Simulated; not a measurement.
# GaN (F-43m): H_i (antibonding, by N), q = −1

One charge state (−1) of a hydrogen interstitial in GaN (F-43m), run in a cell of 54 host atoms with 1 H put in.

Main program and level: unnamed code; plane-wave PAW DFT, r2SCAN; relaxation and single points of a defect supercell at fixed charge in a uniform background.

## Step 1: Set-up

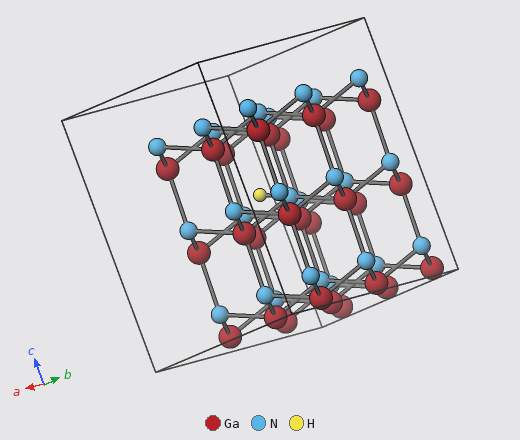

Start, viewed slightly off an axis; gallium red, nitrogen blue, hydrogen yellow.

The cell holds 55 atoms: 27 Ga, 27 N and 1 H. Cell: a = 9.542 Å, b = 9.542 Å, c = 9.542 Å, α = 60.0°, β = 60.0°, γ = 60.0°. It derives from GaN (space group F-43m). Nearest the centre at fractional (0.461, 0.284, 0.461): H55 at 0.00 Å, N28 at 1.03 Å, Ga45 at 1.88 Å, Ga29 at 1.88 Å, Ga27 at 1.88 Å, N40 at 2.41 Å, N24 at 2.41 Å, N22 at 2.41 Å. The cell carries charge −1.

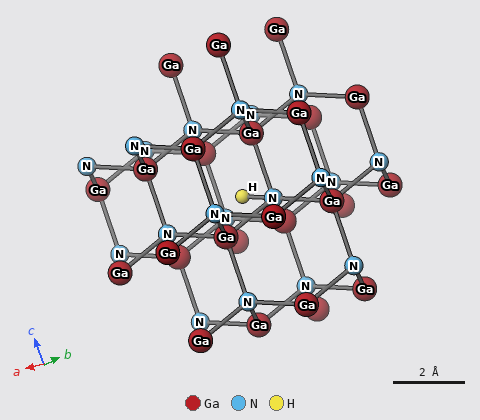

The atoms within 5 Å of the centre.

As a file:

```xyz
55
Lattice="0.0000 6.7472 6.7472 6.7472 0.0000 6.7472 6.7472 6.7472 0.0000" Properties=species:S:1:pos:R:3 pbc="T T T"
Ga    0.0000    0.0000    0.0000
N     1.1245    1.1245    1.1245
Ga    2.2491    2.2491    0.0000
N     3.3736    3.3736    1.1245
Ga    4.4981    4.4981    0.0000
N     5.6227    5.6227    1.1245
Ga    2.2491    0.0000    2.2491
N     3.3736    1.1245    3.3736
Ga    4.4981    2.2491    2.2491
N     5.6227    3.3736    3.3736
Ga    6.7472    4.4981    2.2491
N     7.8717    5.6227    3.3736
Ga    4.4981    0.0000    4.4981
N     5.6227    1.1245    5.6227
Ga    6.7472    2.2491    4.4981
N     7.8717    3.3736    5.6227
Ga    8.9962    4.4981    4.4981
N    10.1208    5.6227    5.6227
Ga    0.0000    2.2491    2.2491
N     1.1245    3.3736    3.3736
Ga    2.2491    4.4981    2.2491
N     3.3736    5.6227    3.3736
Ga    4.4981    6.7472    2.2491
N     5.6227    7.8717    3.3736
Ga    2.2491    2.2491    4.4981
N     3.3736    3.3736    5.6227
Ga    4.4981    4.4981    4.4981
N     5.6227    5.6227    5.6227
Ga    6.7472    6.7472    4.4981
N     7.8717    7.8717    5.6227
Ga    4.4981    2.2491    6.7472
N     5.6227    3.3736    7.8717
Ga    6.7472    4.4981    6.7472
N     7.8717    5.6227    7.8717
Ga    8.9962    6.7472    6.7472
N    10.1208    7.8717    7.8717
Ga    0.0000    4.4981    4.4981
N     1.1245    5.6227    5.6227
Ga    2.2491    6.7472    4.4981
N     3.3736    7.8717    5.6227
Ga    4.4981    8.9962    4.4981
N     5.6227   10.1208    5.6227
Ga    2.2491    4.4981    6.7472
N     3.3736    5.6227    7.8717
Ga    4.4981    6.7472    6.7472
N     5.6227    7.8717    7.8717
Ga    6.7472    8.9962    6.7472
N     7.8717   10.1208    7.8717
Ga    4.4981    4.4981    8.9962
N     5.6227    5.6227   10.1208
Ga    6.7472    6.7472    8.9962
N     7.8717    7.8717   10.1208
Ga    8.9962    8.9962    8.9962
N    10.1208   10.1208   10.1208
H     5.0280    6.2173    5.0280
```

Known beforehand: the electronic dielectric constant, 6.01, and the static one, 10.56, computed on the host (DFPT, PBEsol, on the r2SCAN cell), and a cell off the functional's own equilibrium shifts the ionic part.

The cell's shortest repeat is 9.5 Å.

The total moment is held at 2 μB.

## Step 2: Geometry, r2SCAN

Random displacements of about 0.05 Å break the site symmetry at the start, so that the relaxation can reach a distorted minimum if there is one. Forces are taken on a 2×2×2 shifted mesh. The cell holds 1 electron more than the neutral one, with a uniform background that keeps it neutral on the whole. The moment is locked at 2 μB to get this spin state; other moments, where tried, are runs of their own.

Contents of qm1_M2.relax/input.yaml:

```yaml
crystal:
  lattice:
    - [0.0, 6.7471812, 6.7471812]
    - [6.7471812, 0.0, 6.7471812]
    - [6.7471812, 6.7471812, 0.0]
  atoms:
    - { symbol: Ga, position: [0.0, 0.0, 0.0] }
    - { symbol: "N", position: [0.08333333, 0.08333333, 0.08333333] }
    - { symbol: Ga, position: [0.0, 0.0, 0.33333333] }
    - { symbol: "N", position: [0.08333333, 0.08333333, 0.41666667] }
    - { symbol: Ga, position: [0.0, 0.0, 0.66666667] }
    - { symbol: "N", position: [0.08333333, 0.08333333, 0.75] }
    - { symbol: Ga, position: [0.0, 0.33333333, 0.0] }
    - { symbol: "N", position: [0.08333333, 0.41666667, 0.08333333] }
    - { symbol: Ga, position: [0.0, 0.33333333, 0.33333333] }
    - { symbol: "N", position: [0.08333333, 0.41666667, 0.41666667] }
    - { symbol: Ga, position: [0.0, 0.33333333, 0.66666667] }
    - { symbol: "N", position: [0.08333333, 0.41666667, 0.75] }
    - { symbol: Ga, position: [0.0, 0.66666667, 0.0] }
    - { symbol: "N", position: [0.08333333, 0.75, 0.08333333] }
    - { symbol: Ga, position: [0.0, 0.66666667, 0.33333333] }
    - { symbol: "N", position: [0.08333333, 0.75, 0.41666667] }
    - { symbol: Ga, position: [0.0, 0.66666667, 0.66666667] }
    - { symbol: "N", position: [0.08333333, 0.75, 0.75] }
    - { symbol: Ga, position: [0.33333333, 0.0, 0.0] }
    - { symbol: "N", position: [0.41666667, 0.08333333, 0.08333333] }
    - { symbol: Ga, position: [0.33333333, 0.0, 0.33333333] }
    - { symbol: "N", position: [0.41666667, 0.08333333, 0.41666667] }
    - { symbol: Ga, position: [0.33333333, 0.0, 0.66666667] }
    - { symbol: "N", position: [0.41666667, 0.08333333, 0.75] }
    - { symbol: Ga, position: [0.33333333, 0.33333333, 0.0] }
    - { symbol: "N", position: [0.41666667, 0.41666667, 0.08333333] }
    - { symbol: Ga, position: [0.33333333, 0.33333333, 0.33333333] }
    - { symbol: "N", position: [0.41666667, 0.41666667, 0.41666667] }
    - { symbol: Ga, position: [0.33333333, 0.33333333, 0.66666667] }
    - { symbol: "N", position: [0.41666667, 0.41666667, 0.75] }
    - { symbol: Ga, position: [0.33333333, 0.66666667, 0.0] }
    - { symbol: "N", position: [0.41666667, 0.75, 0.08333333] }
    - { symbol: Ga, position: [0.33333333, 0.66666667, 0.33333333] }
    - { symbol: "N", position: [0.41666667, 0.75, 0.41666667] }
    - { symbol: Ga, position: [0.33333333, 0.66666667, 0.66666667] }
    - { symbol: "N", position: [0.41666667, 0.75, 0.75] }
    - { symbol: Ga, position: [0.66666667, 0.0, 0.0] }
    - { symbol: "N", position: [0.75, 0.08333333, 0.08333333] }
    - { symbol: Ga, position: [0.66666667, 0.0, 0.33333333] }
    - { symbol: "N", position: [0.75, 0.08333333, 0.41666667] }
    - { symbol: Ga, position: [0.66666667, 0.0, 0.66666667] }
    - { symbol: "N", position: [0.75, 0.08333333, 0.75] }
    - { symbol: Ga, position: [0.66666667, 0.33333333, 0.0] }
    - { symbol: "N", position: [0.75, 0.41666667, 0.08333333] }
    - { symbol: Ga, position: [0.66666667, 0.33333333, 0.33333333] }
    - { symbol: "N", position: [0.75, 0.41666667, 0.41666667] }
    - { symbol: Ga, position: [0.66666667, 0.33333333, 0.66666667] }
    - { symbol: "N", position: [0.75, 0.41666667, 0.75] }
    - { symbol: Ga, position: [0.66666667, 0.66666667, 0.0] }
    - { symbol: "N", position: [0.75, 0.75, 0.08333333] }
    - { symbol: Ga, position: [0.66666667, 0.66666667, 0.33333333] }
    - { symbol: "N", position: [0.75, 0.75, 0.41666667] }
    - { symbol: Ga, position: [0.66666667, 0.66666667, 0.66666667] }
    - { symbol: "N", position: [0.75, 0.75, 0.75] }
    - { symbol: H, position: [0.460735, 0.284462, 0.460735] }
  host:
    repeats: [3, 3, 3]
    atoms:
      - { symbol: Ga, position: [0.0, 0.0, 0.0] }
      - { symbol: "N", position: [0.25, 0.25, 0.25] }
total_charge: -1
basis:
  ecutwfc: 500
  xc_grid: 2
hamiltonian:
  xc: r2scan
kpoints:
  mp_grid: { grid: [2, 2, 2], shift: [0.5, 0.5, 0.5] }
magnetization:
  spin_polarized: true
  initial_magnetization: 2
  spin_locking: { lock_magnetization: hard }
scf:
  occupations: { method: fixed }
  max_iter: 80
output:
  forces: true
  charged_corrections:
    epsilon: 6.01
    static_epsilon: 10.56
    defect_position: [0.460735, 0.284462, 0.460735]
relax:
  f_tol: 0.02
  max_steps: 80
  random_displacement: { amplitude: 0.05, seed: 89 }
checkpoint:
  write: "../qm1_M2.relax.run"
  compress: false
  write_wavefunctions: true
  write_every: 100000
```

The run is started by

```sh
$ dft run input.yaml --threads 4 --pin off --max-ram 7536MiB --backend cpu --events-out ev --progress --plain --runs-dir out
```

Numbers of over 12 decimals in the logs are rounded to 6 here.

Output:

```text
[... repeated set-up lines and file paths are left out, and long positions are rounded to six places ...]
Warning: This run holds its total moment fixed (magnetization.spin_locking.lock_magnetization: hard) and mixes its density by anderson or broyden (scf.mixing.algorithm, typed or taken by auto). [...]
Engine: dft, aarch64-unknown-linux-gnu
Pseudopotentials: kind: paw
Pseudopotential: Ga, paw, valence charge 13, recommended cutoff 500 eV (meta_gga), Ga.paw
Pseudopotential: N, paw, valence charge 5, recommended cutoff 500 eV (meta_gga), N.paw
Pseudopotential: H, paw, valence charge 1, recommended cutoff 500 eV (meta_gga), H.paw
Functional definition: r2SCAN
  parameter k0 = 0.174
  parameter k1 = 0.065
  parameter a1 = 4.9479
  exchange = r2scan_x(k0 = k0, k1 = k1, a1 = a1)
  correlation = r2scan_c
Crystal: 55 atoms, lattice volume = 614.323 Å³
Basis set: ecut = 500 eV, 15593 PW (Γ), exchange–correlation on 144×144×144 points (8 copies of the dense FFT grid, shifted against one another)
Bands: 300, of which v1, the nominal top of the filled ones, is band 244 counted from 1 (243 counted from 0)
Symmetry: 1 space group operations
k-points: 4 of 8 (time reversal used)
Non-local potential: Ga, projectors of the file, l = 0: 2, l = 1: 2, l = 2: 3, l = 3: 1
Non-local potential: N, projectors of the file, l = 0: 2, l = 1: 2, l = 2: 1
Non-local potential: H, projectors of the file, l = 0: 2, l = 1: 1
PAW form: soft (Blöchl's): semilocal exchange-correlation on the pseudo side does not see the compensation charge
PAW frozen core: Ga, regenerated for the run's functional (the file was generated under x = pbe(κ = 0.804, μ = 0.219515), c = pbe(β = 0.066725))
PAW frozen core: N, regenerated for the run's functional (the file was generated under x = pbe(κ = 0.804, μ = 0.219515), c = pbe(β = 0.066725))
PAW one-centre angular grid: Ga, 590 points (default); XC on 160 Gauss nodes
PAW one-centre angular grid: N, 302 points (default); XC on 160 Gauss nodes
PAW one-centre angular grid: H, 302 points (default); XC on 160 Gauss nodes
Initial density: superposition of atomic densities (chi_scale 0.1, normalization cell, long waves kept (reshape's long-wave potential 0.03 eV rms))
Starting moments: Σ|m| = 2 μB on 55 of 55 sites
Initial wavefunctions: pseudopotential atomic-orbital guess
Functional: x = r2scan, c = r2scan; τ floored in thin density (d = 2e-4 eV/Å³)
SCF iter   1: F=—  HF=-112770.589970 eV  |F-HF|=—  |Δ(HF+E_count)|=         —  Δρ=5.32e-2 (↑4.99e-2 ↓5.32e-2)  dr2=6.33e1  dr2_τ=2.15e0  dr2_m=9.85e-2  M=2.000 μB ∫|m|=2.058 μB  β_m=1.20  ethr=3.10e-3  ⟨swp⟩=4.2  Hψ=6897  notcnv=0  defer=404
preconditioner: auto → Resta (q_TF=auto, 2.626 Å⁻¹)  ε∞=4.4  [insulator: Δε(μ)=0.207 eV  Ē_g=17.821 eV  n_scr=168 (ndim 8)  ℏωp=33.1 eV  f_vac=0.000  ε∞_Penn≈4.4]
spin=Collinear: Resta preconditioning applied to the charge; magnetization (m = ρ↑ − ρ↓) channel mixes plain (no charge-response kernel on spin).
SCF iter   2: F=—  HF=-112760.560310 eV  |F-HF|=—  |Δ(HF+E_count)|=    1.00e1  Δρ=3.18e-2 (↑3.18e-2 ↓3.09e-2)  dr2=2.12e1  dr2_τ=1.14e-1  dr2_m=4.21e-3  M=2.000 μB ∫|m|=2.107 μB  β_m=1.20  ethr=3.10e-3  ⟨swp⟩=2.1  Hψ=4385  notcnv=0  defer=418  κ⁻¹=1.0e0(r=1)
SCF iter   3: F=—  HF=-112759.026424 eV  |F-HF|=—  |Δ(HF+E_count)|=    1.53e0  Δρ=1.54e-2 (↑1.51e-2 ↓1.54e-2)  dr2=3.18e0  dr2_τ=2.35e-2  dr2_m=5.87e-3  M=2.000 μB ∫|m|=2.066 μB  β_m=1.20  ethr=3.10e-3  ⟨swp⟩=2.0  Hψ=3967  notcnv=0  defer=419  κ⁻¹=8.1e-2(r=2)
SCF iter   4: F=—  HF=-112759.198753 eV  |F-HF|=—  |Δ(HF+E_count)|=   1.72e-1  Δρ=9.46e-3 (↑9.46e-3 ↓9.25e-3)  dr2=1.11e0  dr2_τ=1.24e-2  dr2_m=3.82e-4  M=2.000 μB ∫|m|=2.048 μB  β_m=1.20  ethr=6.51e-4  ⟨swp⟩=2.0  Hψ=2646  notcnv=0  defer=426  κ⁻¹=8.6e-3(r=3)
SCF iter   5: F=—  HF=-112759.240446 eV  |F-HF|=—  |Δ(HF+E_count)|=   4.17e-2  Δρ=1.93e-3 (↑1.93e-3 ↓1.70e-3)  dr2=4.05e-2  dr2_τ=7.23e-4  dr2_m=1.31e-3  M=2.000 μB ∫|m|=2.053 μB  β_m=1.20  ethr=2.28e-4  ⟨swp⟩=2.0  Hψ=3318  notcnv=0  defer=430  κ⁻¹=5.5e-4(r=4)
SCF iter   6: F=—  HF=-112759.255968 eV  |F-HF|=—  |Δ(HF+E_count)|=   1.55e-2  Δρ=1.38e-3 (↑1.22e-3 ↓1.38e-3)  dr2=1.95e-2  dr2_τ=1.73e-4  dr2_m=1.11e-4  M=2.000 μB ∫|m|=2.059 μB  β_m=1.20  ethr=8.31e-6  ⟨swp⟩=2.1  Hψ=3966  notcnv=0  defer=432  κ⁻¹=1.8e-4(r=5)
SCF iter   7: F=—  HF=-112759.265478 eV  |F-HF|=—  |Δ(HF+E_count)|=   9.51e-3  Δρ=5.61e-4 (↑5.61e-4 ↓4.88e-4)  dr2=3.07e-3  dr2_τ=4.13e-5  dr2_m=1.13e-4  M=2.000 μB ∫|m|=2.060 μB  β_m=1.20  ethr=4.00e-6  ⟨swp⟩=2.0  Hψ=3964  notcnv=0  defer=432  κ⁻¹=5.3e-5(r=6)
SCF iter   8: F=—  HF=-112759.267165 eV  |F-HF|=—  |Δ(HF+E_count)|=   1.69e-3  Δρ=1.41e-4 (↑1.41e-4 ↓1.41e-4)  dr2=2.43e-4  dr2_τ=3.23e-6  dr2_m=7.89e-6  M=2.000 μB ∫|m|=2.058 μB  β_m=1.20  ethr=6.29e-7  ⟨swp⟩=2.0  Hψ=4368  notcnv=0  defer=432  κ⁻¹=8.7e-6(r=7)
SCF iter   9: F=—  HF=-112759.267261 eV  |F-HF|=—  |Δ(HF+E_count)|=   9.56e-5  Δρ=8.30e-5 (↑8.07e-5 ↓8.30e-5)  dr2=8.26e-5  dr2_τ=1.22e-6  dr2_m=2.94e-7  M=2.000 μB ∫|m|=2.058 μB  β_m=1.20  ethr=4.97e-8  ⟨swp⟩=2.0  Hψ=3946  notcnv=0  defer=432  κ⁻¹=1.3e-6(r=8)
[...]
relax step   9: F+E_penalty+E_count = -112761.55387340 eV  Δ(F+E_penalty+E_count) = -2.277e-2 eV  max|allowed force component| = 4.428e-2 eV/Å  Δτ_max = 0.0283 Å  (5 SCF iters, dr2 threshold 4.33e-5 eV, accepted)
[...]
relax step  10: F+E_penalty+E_count = -112761.55444582 eV  Δ(F+E_penalty+E_count) = -5.724e-4 eV  max|allowed force component| = 1.809e-2 eV/Å  Δτ_max = 0.0051 Å  (8 SCF iters, accepted)
NSCF: frozen V_eff on 4 k-points
the band table was solved once a step of the walk had ended and its energy, with any forces and stress, was formed, with the checks that follow a solve (9463 applications of the Hamiltonian). They found nothing against the state; [...]
iter 1 solved again at ethr=4.30e-12 eV; its pass at ethr=3.10e-3 eV (dr2=2.10e-8 eV) is discarded
SCF iter   1: F=—  HF=-112761.554446 eV  |F-HF|=—  |Δ(HF+E_count)|=         —  Δρ=1.08e-6 (↑1.05e-6 ↓1.08e-6)  dr2=2.10e-8  dr2_τ=1.38e-10  dr2_m=1.98e-10  M=2.000 μB ∫|m|=2.141 μB  β_m=1.20  ethr=4.30e-12  ⟨swp⟩=1.4  Hψ=7353  notcnv=0
SCF iter   2: F=-112761.554446 eV  HF=-112761.554446 eV  |F-HF|=1.64e-8  |Δ(HF+E_count)|=   1.76e-8  Δρ=8.03e-7 (↑7.84e-7 ↓8.03e-7)  dr2=1.19e-8  dr2_τ=6.97e-11  dr2_m=1.82e-11  M=2.000 μB ∫|m|=2.141 μB  ethr=4.30e-12  ⟨swp⟩=2.5  Hψ=4389  notcnv=0
SCF 11 converged in 2 iterations: F = -112761.554446 eV  dr2 = 1.19e-8
NSCF: frozen V_eff on 4 k-points
the band table was solved once a step of the walk had ended and its energy, with any forces and stress, was formed, with the checks that follow a solve (7200 applications of the Hamiltonian). They found nothing against the state; [...]
SCF converged after 2 iterations
Stability not checked: this state was not tested for a lower state beside it, because the mixer in use, unlike msr1, does not test its closes by its own steps (another_mixer; see scf.mixing.algorithm and scf.lower_state_search)
Magnetization: 2.0000 μB (245.0000 up, 243.0000 down)
Absolute magnetization: 2.0935 μB (∫|ρ↑−ρ↓|, with the PAW one-centre terms)
Spin contamination: 0.0044 ħ² per cell (⟨S²⟩ above its minimum at these occupations)
Per-site moments (μB) at R_I (Å): [(0.00324237, 0.802732), (0.022272, 0.801055), (0.00587606, 0.791771), [... 52 left out ...]
Free energy (F): -112761.554446 eV
Harris-Foulkes:  -112761.554446 eV  (|F-HF|=1.64e-8)
Internal energy: -112761.554446 eV  (E = F + TS)
E sigma→0 (E₀):  -112761.554446 eV
Fermi energy:    12.811000 (↑ 13.346433, ↓ 9.424078) eV
--- Per-component energies (eV) ---
  E_band       = -383.818333
  E_kinetic    = 6717.530418
  E_local      = -52640.838740  (includes V_loc(G=0)·N_el)
  E_nonlocal   = 12864.898485
  E_hartree    = 24285.412964
  E_xc         = -3314.534267
  E_vxc        = -3916.852084  (∫ρ·V_xc dr)
  E_paw        = -57697.456371  (= ΣΔE_a)
  E_vpaw       = -12193.935025  (= ΣTr[D̂ρ^β])
  E_aug_tail   = -0.001101  (compensation charges beyond the density's cutoff)
  E_vtau       = 214.554072  (kinetic-family band-sum trace: ∫τ·v_τ [+ j·A + Jᵃ·Aᵃ] dr)
  E_ewald      = -42958.134704
  E_core_change = -18.431130  (= ΣΔE_core)
  E_smearing   = -0.000000  (= −TS)
  E_closure    = 0.000000  (closes the sum)
  E_deformation_potential = -18.118903  (in the stress; not in F)
  Σ components = -112761.554446   (vs F -112761.554446, Δ=0.00e0)
--- Forces (eV/Å), atoms counted from 1 ---
  atom   1  Ga    -0.00053877     0.00273852     0.00294747
  atom   2  N      0.00028851    -0.00179571     0.00042100
  [... 19 atoms left out ...]
  atom  22  N      0.00338828     0.00254541     0.00485526
  [... 1 atom left out ...]
  atom  24  N     -0.01814220     0.00046752     0.00220080
  [... 2 atoms left out ...]
  atom  27  Ga     0.00776056     0.00944773     0.00353844
  atom  28  N      0.00142837     0.00367566    -0.01249734
  atom  29  Ga     0.01222249    -0.01064606     0.00305489
  [... 9 atoms left out ...]
  atom  39  Ga     0.00609495     0.00419924    -0.00132296
  atom  40  N     -0.00496452     0.00212664    -0.00311790
  atom  41  Ga    -0.00255611    -0.00334658     0.00735702
  [... 3 atoms left out ...]
  atom  45  Ga     0.01313596    -0.00323793     0.00441131
  [... 9 atoms left out ...]
  atom  55  H     -0.01184492    -0.01106920    -0.00312444
  max |Σ_I F_I| component: 3.15e-3 eV/Å
--- Charged-cell corrections in eV (Makov–Payne, q = -1.000 e, ε = 10.560) ---
  F (periodic)     = -112761.554446  (uncorrected; the corrections below are reported, never added to it)
  E_corr1          = +0.231650  (monopole, q²α_M/2εL)
  F Makov-Payne    = -112761.322796  (F + E_corr1; no measured alignment; for a localised charge, not one spread in a band: unchecked)
  no potential alignment in this run, which stands beside a crystal: run the host's input off dft write-host-input, and read the two finished runs by dft place-levels (neither reads a slab, a wire or a sheet, whose cell leaves a vacuum)
--- Band table (eV; the first three rows and the last of 8) ---
  k-point 0 ↑: bands = ["-7.9202", "-7.1568", "-6.7621", "-6.6097", [... 292 left out ...] "19.6877", "19.7592", "19.8211", "19.9646"]
  k-point 1 ↑: bands = ["-7.9027", "-7.0361", "-6.8797", "-6.7333", [... 292 left out ...] "19.1747", "19.3542", "19.4980", "19.6043"]
  [... further k-points left out ...]
--- Relaxed structure (10 steps of the walk, 9 accepted, 0 SCFs on fresh bases) ---
  F+E_penalty+E_count = -112761.55444582 eV   max|allowed force component| = 1.809e-2 eV/Å
  atoms:
    - { symbol: Ga, position: [-0.000738, 0.002794, -0.000413] }
    - { symbol: N, position: [0.082024, 0.086962, 0.082435] }
    [... 19 atoms left out ...]
    - { symbol: N, position: [0.416084, 0.079801, 0.416418] }
    [... 1 atom left out ...]
    - { symbol: N, position: [0.415911, 0.080129, 0.755028] }
    [... 2 atoms left out ...]
    - { symbol: Ga, position: [0.328154, 0.331823, 0.328342] }
    - { symbol: N, position: [0.443250, 0.336706, 0.443379] }
    - { symbol: Ga, position: [0.328201, 0.332422, 0.678244] }
    [... 9 atoms left out ...]
    - { symbol: Ga, position: [0.668049, -0.001451, 0.332506] }
    - { symbol: N, position: [0.754547, 0.079998, 0.416395] }
    - { symbol: Ga, position: [0.667783, -0.001371, 0.668288] }
    [... 3 atoms left out ...]
    - { symbol: Ga, position: [0.678123, 0.332301, 0.328362] }
    [... 9 atoms left out ...]
    - { symbol: H, position: [0.486827, 0.206031, 0.487257] }
```

Run time: 23 min. Hardware: 4 threads of Arm Neoverse V1, shared host; peak memory 6.1 GiB; 87 min of CPU time.

(Part 1 of 2 ends here.)

[Logs are printed without paths, hosts, clocks, repeated set-up lines and the standing remarks that a program may print on its own settings, such as how far it seeks lower states.]

[Hosts, paths, dates, database ids (printed as entryN), source tags and the programs' standing remarks are cut or masked in the printed files.]

[A defect's name tells the site on which it was built; relaxed atoms can leave that site.]

[For some hosts the program warned that the k-mesh of the response run may be too coarse for force constants and the static dielectric constant; such warnings are not shown here.]
